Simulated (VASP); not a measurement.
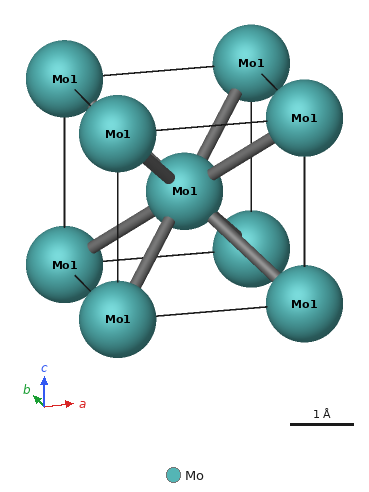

Figure 1. The structure (ball-and-stick view of the cell 2 times as large as that of the calculation, set on its symmetry axes, seen at an oblique angle; atoms are numbered from 1 in the order of the input). Near neighbours in the crystal (not all of them lie inside the picture): Mo has 8 Mo at 2.70 Å.

# Mo: band-structure run (part 1 of 2)

System: Mo (1 atom in the cell).
Method: Kohn-Sham DFT of a periodic cell, LDA, VASP PAW LDA potentials, recommended, no spin polarisation (VASP 6.6.1).

The structure derives from an entry of the Crystallography Open Database.

INCAR:
```
SYSTEM = Mo
PREC = Accurate ; ENCUT = 520
EDIFF = 1E-6 ; ISMEAR = 1
SIGMA = 0.1 ; LREAL = .FALSE.
LASPH = .TRUE. ; NELM = 80
ALGO = Fast ; ISIF = 2
LWAVE = .FALSE. ; LCHARG = .FALSE.
LMAXMIX = 4 ; NBANDS = 13
ICORELEVEL = 1
```

KPOINTS:
```
regular mesh
0
G
  16 16 16
  0 0 0
```

KPOINTS_OPT:
```
explicit points
124
Reciprocal
 0.0000000000  0.0000000000  0.0000000000 1
 0.0263157895 -0.0263157895  0.0263157895 1
 0.0526315789 -0.0526315789  0.0526315789 1
 0.0789473684 -0.0789473684  0.0789473684 1
 0.1052631579 -0.1052631579  0.1052631579 1
 0.1315789474 -0.1315789474  0.1315789474 1
 0.1578947368 -0.1578947368  0.1578947368 1
 0.1842105263 -0.1842105263  0.1842105263 1
 0.2105263158 -0.2105263158  0.2105263158 1
 0.2368421053 -0.2368421053  0.2368421053 1
 0.2631578947 -0.2631578947  0.2631578947 1
 0.2894736842 -0.2894736842  0.2894736842 1
 0.3157894737 -0.3157894737  0.3157894737 1
 0.3421052632 -0.3421052632  0.3421052632 1
 0.3684210526 -0.3684210526  0.3684210526 1
 0.3947368421 -0.3947368421  0.3947368421 1
 0.4210526316 -0.4210526316  0.4210526316 1
 0.4473684211 -0.4473684211  0.4473684211 1
 0.4736842105 -0.4736842105  0.4736842105 1
 0.5000000000 -0.5000000000  0.5000000000 1
 0.5000000000 -0.5000000000  0.5000000000 1
 0.4736842105 -0.4736842105  0.5000000000 1
 0.4473684211 -0.4473684211  0.5000000000 1
 0.4210526316 -0.4210526316  0.5000000000 1
 0.3947368421 -0.3947368421  0.5000000000 1
 0.3684210526 -0.3684210526  0.5000000000 1
 0.3421052632 -0.3421052632  0.5000000000 1
 0.3157894737 -0.3157894737  0.5000000000 1
 0.2894736842 -0.2894736842  0.5000000000 1
 0.2631578947 -0.2631578947  0.5000000000 1
 0.2368421053 -0.2368421053  0.5000000000 1
 0.2105263158 -0.2105263158  0.5000000000 1
 0.1842105263 -0.1842105263  0.5000000000 1
 0.1578947368 -0.1578947368  0.5000000000 1
 0.1315789474 -0.1315789474  0.5000000000 1
 0.1052631579 -0.1052631579  0.5000000000 1
 0.0789473684 -0.0789473684  0.5000000000 1
 0.0526315789 -0.0526315789  0.5000000000 1
 0.0263157895 -0.0263157895  0.5000000000 1
 0.0000000000  0.0000000000  0.5000000000 1
 0.0000000000  0.0000000000  0.5000000000 1
 0.0000000000  0.0000000000  0.4736842105 1
 0.0000000000  0.0000000000  0.4473684211 1
 0.0000000000  0.0000000000  0.4210526316 1
 0.0000000000  0.0000000000  0.3947368421 1
 0.0000000000  0.0000000000  0.3684210526 1
 0.0000000000  0.0000000000  0.3421052632 1
 0.0000000000  0.0000000000  0.3157894737 1
 0.0000000000  0.0000000000  0.2894736842 1
 0.0000000000  0.0000000000  0.2631578947 1
 0.0000000000  0.0000000000  0.2368421053 1
 0.0000000000  0.0000000000  0.2105263158 1
 0.0000000000  0.0000000000  0.1842105263 1
 0.0000000000  0.0000000000  0.1578947368 1
 0.0000000000  0.0000000000  0.1315789474 1
 0.0000000000  0.0000000000  0.1052631579 1
 0.0000000000  0.0000000000  0.0789473684 1
 0.0000000000  0.0000000000  0.0526315789 1
 0.0000000000  0.0000000000  0.0263157895 1
 0.0000000000  0.0000000000  0.0000000000 1
 0.0000000000  0.0000000000  0.0000000000 1
 0.0131578947  0.0131578947  0.0131578947 1
 0.0263157895  0.0263157895  0.0263157895 1
 0.0394736842  0.0394736842  0.0394736842 1
 0.0526315789  0.0526315789  0.0526315789 1
 0.0657894737  0.0657894737  0.0657894737 1
 0.0789473684  0.0789473684  0.0789473684 1
 0.0921052632  0.0921052632  0.0921052632 1
 0.1052631579  0.1052631579  0.1052631579 1
 0.1184210526  0.1184210526  0.1184210526 1
 0.1315789474  0.1315789474  0.1315789474 1
 0.1447368421  0.1447368421  0.1447368421 1
 0.1578947368  0.1578947368  0.1578947368 1
 0.1710526316  0.1710526316  0.1710526316 1
 0.1842105263  0.1842105263  0.1842105263 1
 0.1973684211  0.1973684211  0.1973684211 1
 0.2105263158  0.2105263158  0.2105263158 1
 0.2236842105  0.2236842105  0.2236842105 1
 0.2368421053  0.2368421053  0.2368421053 1
 0.2500000000  0.2500000000  0.2500000000 1
 0.2500000000  0.2500000000  0.2500000000 1
 0.2631578947  0.2105263158  0.2631578947 1
 0.2763157895  0.1710526316  0.2763157895 1
 0.2894736842  0.1315789474  0.2894736842 1
 0.3026315789  0.0921052632  0.3026315789 1
 0.3157894737  0.0526315789  0.3157894737 1
 0.3289473684  0.0131578947  0.3289473684 1
 0.3421052632 -0.0263157895  0.3421052632 1
 0.3552631579 -0.0657894737  0.3552631579 1
 0.3684210526 -0.1052631579  0.3684210526 1
 0.3815789474 -0.1447368421  0.3815789474 1
 0.3947368421 -0.1842105263  0.3947368421 1
 0.4078947368 -0.2236842105  0.4078947368 1
 0.4210526316 -0.2631578947  0.4210526316 1
 0.4342105263 -0.3026315789  0.4342105263 1
 0.4473684211 -0.3421052632  0.4473684211 1
 0.4605263158 -0.3815789474  0.4605263158 1
 0.4736842105 -0.4210526316  0.4736842105 1
 0.4868421053 -0.4605263158  0.4868421053 1
 0.5000000000 -0.5000000000  0.5000000000 1
 0.2500000000  0.2500000000  0.2500000000 1
 0.2368421053  0.2368421053  0.2631578947 1
 0.2236842105  0.2236842105  0.2763157895 1
 0.2105263158  0.2105263158  0.2894736842 1
 0.1973684211  0.1973684211  0.3026315789 1
 0.1842105263  0.1842105263  0.3157894737 1
 0.1710526316  0.1710526316  0.3289473684 1
 0.1578947368  0.1578947368  0.3421052632 1
 0.1447368421  0.1447368421  0.3552631579 1
 0.1315789474  0.1315789474  0.3684210526 1
 0.1184210526  0.1184210526  0.3815789474 1
 0.1052631579  0.1052631579  0.3947368421 1
 0.0921052632  0.0921052632  0.4078947368 1
 0.0789473684  0.0789473684  0.4210526316 1
 0.0657894737  0.0657894737  0.4342105263 1
 0.0526315789  0.0526315789  0.4473684211 1
 0.0394736842  0.0394736842  0.4605263158 1
 0.0263157895  0.0263157895  0.4736842105 1
 0.0131578947  0.0131578947  0.4868421053 1
 0.0000000000  0.0000000000  0.5000000000 1
 0.0000000000  0.0000000000  0.0000000000 1
 0.5000000000 -0.5000000000  0.5000000000 1
 0.2500000000  0.2500000000  0.2500000000 1
 0.0000000000  0.0000000000  0.5000000000 1
```

POSCAR:
```
Mo                                      
1.0
   -1.5575985875      1.5575985875      1.5575985875
    1.5575985875     -1.5575985875      1.5575985875
    1.5575985875      1.5575985875     -1.5575985875
  Mo            
     1
Direct
     0.0000000000000000    0.0000000000000000    0.0000000000000000
```

Run on 1 thread of Intel Xeon (Granite Rapids), 64 GiB of memory available, shared host.

Command:
```bash
cat potpaw_LDA.64/Mo_sv/POTCAR > POTCAR
mpirun -np 1 vasp_std > vasp.out
```

OSZICAR:
```
N       E                     dE             d eps       ncg     rms          rms(c)
DAV:   1     0.960906849451E+02    0.96091E+02   -0.79273E+03  3799   0.111E+03
DAV:   2    -0.116327585170E+02   -0.10772E+03   -0.10373E+03  4220   0.321E+02
DAV:   3    -0.128485590517E+02   -0.12158E+01   -0.12128E+01  4185   0.353E+01
DAV:   4    -0.128514788163E+02   -0.29198E-02   -0.29197E-02  4270   0.204E+00
DAV:   5    -0.128514985572E+02   -0.19741E-04   -0.19742E-04  4255   0.152E-01    0.168E+01
RMM:   6    -0.122312716214E+02    0.62023E+00   -0.69235E-01  3786   0.798E+00    0.454E+00
RMM:   7    -0.121421363129E+02    0.89135E-01   -0.16619E-01  3869   0.375E+00    0.978E-01
RMM:   8    -0.121360459705E+02    0.60903E-02   -0.92429E-03  4183   0.111E+00    0.128E-01
RMM:   9    -0.121360584690E+02   -0.12499E-04   -0.97052E-04  4180   0.348E-01    0.856E-02
RMM:  10    -0.121360754359E+02   -0.16967E-04   -0.10670E-04  4252   0.118E-01    0.254E-02
RMM:  11    -0.121360734938E+02    0.19422E-05   -0.45011E-05  4212   0.740E-02    0.371E-03
RMM:  12    -0.121360739160E+02   -0.42224E-06   -0.66079E-06  3543   0.302E-02
   1 F= -.12136074E+02 E0= -.12136185E+02  d E =0.333600E-03
       N       E                     dE             ncg
DAV:   1    -0.645777451405E+04   -0.77415E+05     3253
DAV:   2    -0.196953505569E+05   -0.13238E+05     3679
DAV:   3    -0.198415882096E+05   -0.14624E+03     3464
DAV:   4    -0.198419689643E+05   -0.38075E+00     3544
DAV:   5    -0.198419718375E+05   -0.28732E-02     3524
DAV:   6    -0.198419718789E+05   -0.41414E-04     3569
DAV:   7    -0.198419718796E+05   -0.69587E-06     2327
```

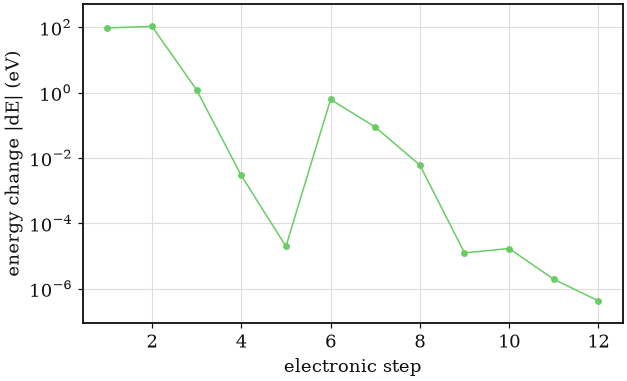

Figure 2. Convergence of the self-consistent field: energy change |dE| against the electronic step. It takes 12 electronic steps. The density is held fixed in the first few steps, and dE rises again when its update begins.

Parts of OUTCAR:
```
SYSTEM = Mo
   PREC = Accurate
   ENCUT = 520
   EDIFF = 1E-6
   ISMEAR = 1
   LREAL = .FALSE.
   LASPH = .TRUE.
   NELM = 80
   ISIF = 2

 ion  position               nearest neighbor table
   1  0.000  0.000  0.000-

  LATTYP: Found a body centered cubic cell.
 ALAT       =     3.1151971750

  Lattice vectors:

 A1 = (  -1.5575985875,   1.5575985875,   1.5575985875)
 A2 = (   1.5575985875,  -1.5575985875,   1.5575985875)
 A3 = (   1.5575985875,   1.5575985875,  -1.5575985875)

Analysis of symmetry for initial positions (statically):
=====================================================================
 Subroutine PRICEL returns:
 Original cell was already a primitive cell.

 Routine SETGRP: Setting up the symmetry group for a
 body centered cubic supercell.

 Subroutine GETGRP returns: Found 48 space group operations
 (whereof 48 operations were pure point group operations)
 out of a pool of 48 trial point group operations.

The static configuration has the point symmetry O_h .

Analysis of symmetry for dynamics (positions and initial velocities):
=====================================================================
 Subroutine PRICEL returns:
 Original cell was already a primitive cell.

 Routine SETGRP: Setting up the symmetry group for a
 body centered cubic supercell.

 Subroutine GETGRP returns: Found 48 space group operations
 (whereof 48 operations were pure point group operations)
 out of a pool of 48 trial point group operations.

The dynamic configuration has the point symmetry O_h .

 Subroutine INISYM returns: Found 48 space group operations
 (whereof 48 operations are pure point group operations),
 and found     1 'primitive' translations

----------------------------------------------------------------------------------------

                                     Primitive cell

  volume of cell :      15.1156

  direct lattice vectors                    reciprocal lattice vectors
    -1.557598588  1.557598588  1.557598588     0.000000000  0.321006968  0.321006968
     1.557598588 -1.557598588  1.557598588     0.321006968  0.000000000  0.321006968
     1.557598588  1.557598588 -1.557598588     0.321006968  0.321006968  0.000000000

  length of vectors
     2.697839891  2.697839891  2.697839891     0.453972408  0.453972408  0.453972408

  position of ions in fractional coordinates (direct lattice)
     0.000000000  0.000000000  0.000000000

  ion indices of the primitive-cell ions
   primitive index   ion index
                 1           1

----------------------------------------------------------------------------------------

 KPOINTS: regular mesh

Automatic generation of k-mesh.
 Grid dimensions read from file:
 generate k-points for:   16   16   16

 Generating k-lattice:

  Cartesian coordinates                     Fractional coordinates (reciprocal lattice)
     0.000000000  0.020062936  0.020062936     0.062500000  0.000000000  0.000000000
     0.020062936  0.000000000  0.020062936     0.000000000  0.062500000  0.000000000
     0.020062936  0.020062936  0.000000000     0.000000000  0.000000000  0.062500000

  Length of vectors
     0.028373275  0.028373275  0.028373275

  Shift w.r.t. Gamma in fractional coordinates (k-lattice)
     0.000000000  0.000000000  0.000000000

 Subroutine IBZKPT returns following result:
 ===========================================
```

The LDA band structure behind this needed 18 s on one MPI rank of Intel Xeon 6975P-C (Granite Rapids). The machine was shared with other jobs, which can slow a run.
